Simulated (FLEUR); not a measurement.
## GdTe: which magnetic order is lowest

Aim: find out whether GdTe carries moments, and which collinear order costs least.

Main program and level: FLEUR MaX-R8.1; LDA (VWN) with U = 6.7 eV, J = 0.7 eV on Gd f; all-electron FLAPW, Dirac cores, scalar-relativistic bands.

**1. Starting point**

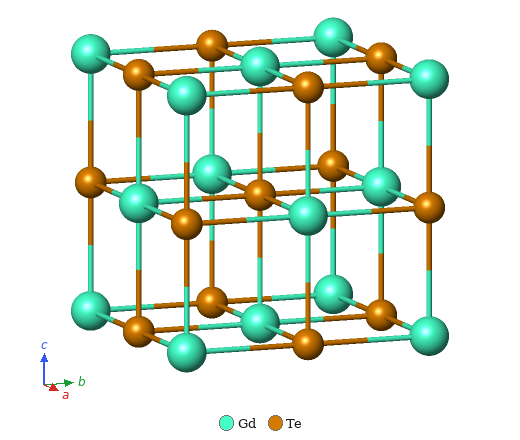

The cell as given, slightly off an axis (gadolinium teal, tellurium orange). This picture shows the conventional cell, with its axes. Some periodic images of atoms are drawn too.

As a file:

```cif
data_structure
_symmetry_space_group_name_H-M 'Fm-3m'
_symmetry_Int_Tables_number 225
_cell_length_a 6.2259
_cell_length_b 6.2259
_cell_length_c 6.2259
_cell_angle_alpha 90.000
_cell_angle_beta 90.000
_cell_angle_gamma 90.000
_cell_volume 241.32
loop_
_atom_site_label
_atom_site_type_symbol
_atom_site_symmetry_multiplicity
_atom_site_Wyckoff_symbol
_atom_site_fract_x
_atom_site_fract_y
_atom_site_fract_z
_atom_site_occupancy
Gd1 Gd 4 a 0.00000 0.00000 0.00000 1
Te1 Te 4 b 0.50000 0.00000 0.00000 1
```

The cell comes from a database of computed structures and need not be the stable phase.

**2. Start 1: ferro +**

The parallel start is the test of whether parallel moments hold. The U counters the self-interaction that shrinks the moments of a localised shell.

The file n_mmp_mat seeds the f occupations with whole cubic orbitals by Hund's first rule, so that the U acts from the first pass. inpgen writes inp.xml from crystal.txt; cutoffs, mixing, functional, smearing and local orbitals are then set in the file. The k list default-1 (kpts.xml, not shown) is a Γ-centred 6×6×6 mesh; where the ranks do not divide the number of points, some are split in two of half the weight.

Input file inp.xml:

```
<?xml version="1.0" encoding="UTF-8" standalone="no"?>
<fleurInput fleurInputVersion="0.39">
   <comment>
      GdTe
   </comment>
   <calculationSetup>
      <cutoffs Kmax="3.6" Gmax="10.8" GmaxXC="10.8" numbands="0"/>
      <scfLoop itmax="130" minDistance="0.0001" maxIterBroyd="15" imix="Anderson" alpha="0.05" precondParam="0.0" spinf="2.0" sdNocoIR="T"/>
      <coreElectrons ctail="T" frcor="F" kcrel="0" coretail_lmax="0"/>
      <xcFunctional name="vwn" relativisticCorrections="F"/>
      <magnetism jspins="2"/>
      <soc l_soc="F" theta="0.0" phi="0.0" spav="F"/>
      <expertModes spex="0" secvar="F"/>
      <geometryOptimization l_f="F" forcealpha="1.0" forcemix="BFGS" epsdisp="0.00001" epsforce="0.00001"/>
      <ldaU l_linMix="F" mixParam="0.05" spinf="1.0"/>
   </calculationSetup>
   <cell>
      <bzIntegration valenceElectrons="34.0" mode="hist" fermiSmearingEnergy="0.00293995">
         <kPointListSelection listName="default-1"/>
         <xi:include xmlns:xi="http://www.w3.org/2001/XInclude" href="kpts.xml"> </xi:include>
      </bzIntegration>
      <xi:include xmlns:xi="http://www.w3.org/2001/XInclude" href="sym.xml"> </xi:include>
      <bulkLattice scale="1.0">
         <bravaisMatrix>
            <row-1>    0.0000000000000000     5.8825827481224611     5.8825827481224611</row-1>
            <row-2>    5.8825827481224611     0.0000000000000000     5.8825827481224611</row-2>
            <row-3>    5.8825827481224611     5.8825827481224611     0.0000000000000000</row-3>
         </bravaisMatrix>
      </bulkLattice>
   </cell>
   <atomSpecies>
      <species name="Gadolinium7.000" element="Gd" atomicNumber="64">
         <mtSphere radius="2.8" gridPoints="925" logIncrement="0.014"/>
         <atomicCutoffs lmax="10" lnonsphr="8"/>
         <electronConfig flipSpins="F">
            <coreConfig>(1s1/2) (2s1/2) (2p1/2) (2p3/2) (3s1/2) (3p1/2) (3p3/2) (4s1/2) (3d3/2) (3d5/2) (4p1/2) (4p3/2) (4d3/2) (4d5/2)</coreConfig>
            <valenceConfig>(5s1/2) (5p1/2) (5p3/2) (6s1/2) (4f5/2) (4f7/2) (5d3/2) (5d5/2)</valenceConfig>
            <stateOccupation state="(4f5/2)" spinUp="2.5" spinDown="0.5"/>
            <stateOccupation state="(4f7/2)" spinUp="4.0" spinDown="0.0"/>
            <stateOccupation state="(5d3/2)" spinUp="0.4" spinDown="0.0"/>
            <stateOccupation state="(5d5/2)" spinUp="0.6" spinDown="0.0"/>
         </electronConfig>
         <energyParameters s="6" p="6" d="5" f="4"/>
         <ldaU l="3" U="6.7" J="0.7" l_amf="F"/>
         <lo type="SCLO" l="0" n="5" eDeriv="0"/>
         <lo type="SCLO" l="1" n="5" eDeriv="0"/>
      </species>
      <species name="Tellurium (Te)" element="Te" atomicNumber="52">
         <mtSphere radius="2.8" gridPoints="925" logIncrement="0.014"/>
         <atomicCutoffs lmax="10" lnonsphr="8"/>
         <electronConfig flipSpins="F">
            <coreConfig>(1s1/2) (2s1/2) (2p1/2) (2p3/2) (3s1/2) (3p1/2) (3p3/2) (4s1/2) (3d3/2) (3d5/2) (4p1/2) (4p3/2)</coreConfig>
            <valenceConfig>(5s1/2) (4d3/2) (4d5/2) (5p1/2) (5p3/2)</valenceConfig>
            <stateOccupation state="(5p1/2)" spinUp="0.666667" spinDown="0.666667"/>
            <stateOccupation state="(5p3/2)" spinUp="1.333333" spinDown="1.333333"/>
         </electronConfig>
         <energyParameters s="5" p="5" d="5" f="4"/>
         <lo type="SCLO" l="2" n="4" eDeriv="0"/>
      </species>
   </atomSpecies>
   <atomGroups>
      <atomGroup species="Gadolinium7.000">
         <relPos label="                   1">.0000000000 .0000000000 .0000000000</relPos>
         <force calculate="T" relaxXYZ="TTT"/>
      </atomGroup>
      <atomGroup species="Tellurium (Te)">
         <relPos label="                   2">1.000/2.000 1.000/2.000 1.000/2.000</relPos>
         <force calculate="T" relaxXYZ="TTT"/>
      </atomGroup>
   </atomGroups>
   <output dos="F" band="F" slice="F">
      <bandDOS minEnergy="-.5*Htr" maxEnergy="0.5*Htr" sigma="0.015" storeEVData="T"/>
      <plotting iplot="0" polar="F">
         <plot TwoD="T" vec1="  1.0  0.0  0.0" vec2="  0.0  1.0  0.0" vec3="  0.0  0.0  1.0" zero="  0.0  0.0  0.0" file="plot"/>
      </plotting>
      <moessbauerParams electricFieldGradient="F" isomerShift="F" coreHyperfine="F" valenceHyperfine="F"/>
   </output>
</fleurInput>
```

Input file crystal.txt:

```
GdTe
&input film=F cartesian=F /
0.00000000000  3.11292873160  3.11292873160
3.11292873160  0.00000000000  3.11292873160
3.11292873160  3.11292873160  0.00000000000
1.8897261246
1.0 1.0 1.0

2
64 0.00000000000  0.00000000000  0.00000000000 : 7.000
52 0.50000000000  0.50000000000  0.50000000000

&kpt div1=6 div2=6 div3=6 gamma=T /
```

Started as:

```
> OMP_NUM_THREADS=1 inpgen -f crystal.txt > inpgen.log  # inp.xml is then edited as shown
> OMP_NUM_THREADS=1 mpirun -n 4 fleur_MPI > fleur.log
```

Output:

```text
Welcome to FLEUR        (www.flapw.de)
      MaX-Release 8.1          (www.max-centre.eu)

 ========== k-point set info ==========
 Selected k-point list: default-1
 k-point list type: mesh
 6 x 6 x 6
 Number of k points: 16

 ------------Calculation Setup---------------------------
 Number of MPI-tasks      :            4
 Number of PE/node        :            4
 Number of OMP-threads    :            1
 k-points in parallel     :            4
 pe's per k-point         :            1
 No of k-point loops      :            4
 Eigenvalue solver        :       lapack
 Number of basis functions:          352
 Approximate size of matrices (H+S) per k-point:         0.002 GB
 --------------------------------------------------------
 Iteration:     1   Distance:      20.17301515 me/bohr^3
 Iteration:     2   Distance:      19.25134044 me/bohr^3
 Iteration:     3   Distance:       3.03009685 me/bohr^3
 Iteration:     4   Distance:       0.97244835 me/bohr^3
 Iteration:     5   Distance:       0.52787352 me/bohr^3
 Iteration:     6   Distance:       0.14607968 me/bohr^3
 Iteration:     7   Distance:       0.12939017 me/bohr^3
 Iteration:     8   Distance:       0.07144902 me/bohr^3
 Iteration:     9   Distance:       0.01541100 me/bohr^3
 Iteration:    10   Distance:       0.01541382 me/bohr^3
 Iteration:    11   Distance:       0.00378340 me/bohr^3
 Iteration:    12   Distance:       0.00281915 me/bohr^3
 Iteration:    13   Distance:       0.00047320 me/bohr^3
 Iteration:    14   Distance:       0.00008477 me/bohr^3

 ********************************************************************
 Run finished successfully
 Stop message:
   all done
 ********************************************************************

--- out.xml (last complete iteration) ---
<iteration numberForCurrentRun="   14" overallNumber="   14">
         [... left out ...]
         <bandgap value="0.0080609922" units="eV"/>
         <sumValenceSingleParticleEnergies value="-15.2266531436" units="Htr"/>
         <FermiEnergy value="0.3272441481" units="Htr"/>
         <valenceDensity>
            <mtCharges spin="1">
               <mtCharge atomType="1" total="11.5788678" s="1.0674213" p="2.9805594" d="0.5510853" f="6.9772588"/>
               <mtCharge atomType="2" total="7.3550187" s="0.8096360" p="1.4891888" d="5.0462547" f="0.0077256"/>
            </mtCharges>
            <mtCharges spin="2">
               <mtCharge atomType="1" total="4.4232733" s="1.0583112" p="2.9590150" d="0.3635691" f="0.0398089"/>
               <mtCharge atomType="2" total="7.3887220" s="0.8137107" p="1.5353869" d="5.0327010" f="0.0054187"/>
            </mtCharges>
            <spinDependentCharge spin="1" total="20.6256924" interstitial="1.6918060" mtSpheres="18.9338864"/>
            <spinDependentCharge spin="2" total="13.3743076" interstitial="1.5623122" mtSpheres="11.8119954"/>
            <totalCharge value="34.0000000000"/>
         </valenceDensity>
         [... left out ...]
         <allElectronCharges>
            <spinDependentCharge spin="1" total="61.6256924" interstitial="1.6918784" mtSpheres="59.9338140"/>
            <spinDependentCharge spin="2" total="54.3743076" interstitial="1.5623858" mtSpheres="52.8119218"/>
            <totalCharge value="115.9999999823"/>
         </allElectronCharges>
         <magneticMomentsInMTSpheres units="muBohr">
            <globalMagMoment atomType="1" vec="0.00000   0.00000   7.15560"/>
            <localMagMoment atomType="1" vec="0.00000   0.00000   7.15560"/>
            <globalMagMoment atomType="2" vec="0.00000   0.00000  -0.03370"/>
            <localMagMoment atomType="2" vec="0.00000   0.00000  -0.03370"/>
         </magneticMomentsInMTSpheres>
         <moessbauerParams unitsHFF="kG" unitsIS="e/bohr^3" unitsEFG="Htr/bohr^2">
         </moessbauerParams>
         <totalEnergy value="   -18064.4384135107" units="Htr">
            <sumOfEigenvalues value="   -11061.5813958246">
               <coreElectrons value="-11046.3547426810"/>
               <valenceElectrons value="-15.2266531436"/>
            </sumOfEigenvalues>
            <densityCoulombPotentialIntegral value="-29983.4359327141"/>
            <densityEffectivePotentialIntegral value="-30531.8564015234"/>
            <chargeDenXCDenIntegral value="-413.3861765066"/>
            <FockExchangeEnergyValence value="0.0000000000"/>
            <FockExchangeEnergyCore value="0.0000000000"/>
            <atomTypeDependentContributions atomType="1">
               <electronNucleiInteractionDifferentMTs value="13836.0159120238"/>
               <MadelungTerm value="-30.4023558762"/>
            </atomTypeDependentContributions>
            <atomTypeDependentContributions atomType="2">
               <electronNucleiInteractionDifferentMTs value="8244.5414545053"/>
               <MadelungTerm value="-19.4163145277"/>
            </atomTypeDependentContributions>
            <dftUCorrection value="-0.7667605872"/>
            <tkbTimesEntropy value="0.0008679980"/>
            <freeEnergy value="-18064.4392815087"/>
            <extrapolationTo0K value="-18064.4388475097"/>
         </totalEnergy>
         <ldaUDensityMatrix>
            <densityMatrixFor spin="1" atomType="1" uIndex="1" l="3" U="6.70000000" J="0.70000000">
               (+0.99721,+0.00000) (+0.00000,+0.00000) (+0.00000,+0.00000) (+0.00000,+0.00000) (+0.00089,+0.00000) (+0.00000,+0.00000) (+0.00000,+0.00000)
               (+0.00000,+0.00000) (+0.99572,+0.00000) (+0.00000,+0.00000) (+0.00000,+0.00000) (+0.00000,+0.00000) (+0.00034,+0.00000) (+0.00000,+0.00000)
               (+0.00000,+0.00000) (+0.00000,+0.00000) (+0.99675,+0.00000) (+0.00000,+0.00000) (+0.00000,+0.00000) (+0.00000,+0.00000) (+0.00089,+0.00000)
               (+0.00000,+0.00000) (+0.00000,+0.00000) (+0.00000,+0.00000) (+0.99790,+0.00000) (+0.00000,+0.00000) (+0.00000,+0.00000) (+0.00000,+0.00000)
               (+0.00089,+0.00000) (+0.00000,+0.00000) (+0.00000,+0.00000) (+0.00000,+0.00000) (+0.99675,+0.00000) (+0.00000,+0.00000) (+0.00000,+0.00000)
               (+0.00000,+0.00000) (+0.00034,+0.00000) (+0.00000,+0.00000) (+0.00000,+0.00000) (+0.00000,+0.00000) (+0.99572,+0.00000) (+0.00000,+0.00000)
               (+0.00000,+0.00000) (+0.00000,+0.00000) (+0.00089,+0.00000) (+0.00000,+0.00000) (+0.00000,+0.00000) (+0.00000,+0.00000) (+0.99721,+0.00000)
            </densityMatrixFor>
            <densityMatrixFor spin="2" atomType="1" uIndex="1" l="3" U="6.70000000" J="0.70000000">
               (+0.00696,+0.00000) (+0.00000,+0.00000) (+0.00000,+0.00000) (+0.00000,+0.00000) (+0.00257,+0.00000) (+0.00000,+0.00000) (+0.00000,+0.00000)
               (+0.00000,+0.00000) (+0.00284,+0.00000) (+0.00000,+0.00000) (+0.00000,+0.00000) (+0.00000,+0.00000) (+0.00080,+0.00000) (+0.00000,+0.00000)
               (+0.00000,+0.00000) (+0.00000,+0.00000) (+0.00563,+0.00000) (+0.00000,+0.00000) (+0.00000,+0.00000) (+0.00000,+0.00000) (+0.00257,+0.00000)
               (+0.00000,+0.00000) (+0.00000,+0.00000) (+0.00000,+0.00000) (+0.00895,+0.00000) (+0.00000,+0.00000) (+0.00000,+0.00000) (+0.00000,+0.00000)
               (+0.00257,+0.00000) (+0.00000,+0.00000) (+0.00000,+0.00000) (+0.00000,+0.00000) (+0.00563,+0.00000) (+0.00000,+0.00000) (+0.00000,+0.00000)
               (+0.00000,+0.00000) (+0.00080,+0.00000) (+0.00000,+0.00000) (+0.00000,+0.00000) (+0.00000,+0.00000) (+0.00284,+0.00000) (+0.00000,+0.00000)
               (+0.00000,+0.00000) (+0.00000,+0.00000) (+0.00257,+0.00000) (+0.00000,+0.00000) (+0.00000,+0.00000) (+0.00000,+0.00000) (+0.00696,+0.00000)
            </densityMatrixFor>
         </ldaUDensityMatrix>
         <ldaUDensityMatrixConvergence>
            <distance spin="1" distance="0.000000"/>
            <distance spin="2" distance="0.000000"/>
         </ldaUDensityMatrixConvergence>
         <densityConvergence units="me/bohr^3">
            <chargeDensity spin="1" distance="0.0000596699"/>
            <chargeDensity spin="2" distance="0.0000574274"/>
            <overallChargeDensity distance="0.0000808145"/>
            <spinDensity distance="0.0000847693"/>
         </densityConvergence>
      </iteration>
```

The job ended after 8.2 s (4 MPI ranks of Intel Xeon 6975P-C (Granite Rapids), shared host; peak memory 0.26 GiB).

Spin moment in the muffin-tin sphere by atom:

```csv
atom,spin moment in the muffin-tin sphere (μB)
Gd1,7.16
Te2,-0.03
```

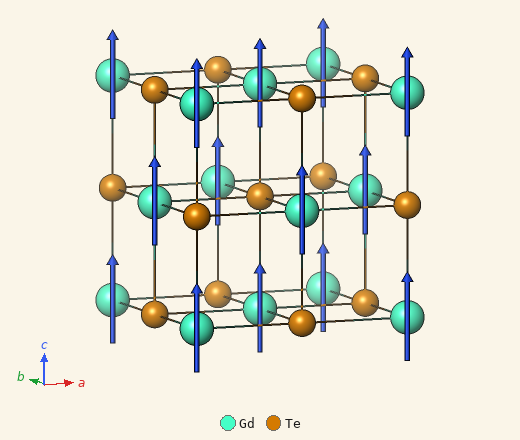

Spin moment in the muffin-tin sphere as arrows, the longest 7.16 μB. Up and down stand for the sign. Arrows give size and sign along the axis of quantisation, drawn up and down the page. Some periodic images of atoms are drawn too.

Numbers from this step:

| Item | Value |
| --- | --- |
| free energy | -491558.4346 eV |
| program's band gap on this mesh (in a metal only a level spacing) | 0.008061 eV |
| magnetization | 7.251 μB |
| final state | ferromagnetic |

After 14 cycles the largest moment stands at 7.16 μB.

(Continued in part 2 of 3.)

[Logs and program files are shortened in this print: banners, set-up blocks, solver, clock and traceback lines can be left out without a mark of their own.]

[Logs are printed without paths, hosts, clocks, repeated set-up lines and the standing remarks that a program may print on its own settings, such as how far it seeks lower states.]

[Hosts, paths, dates, database ids (printed as entryN), source tags and the programs' standing remarks are cut or masked in the printed files.]

[Where a cell is said to come from a database of computed structures, the database is the Materials Project.]
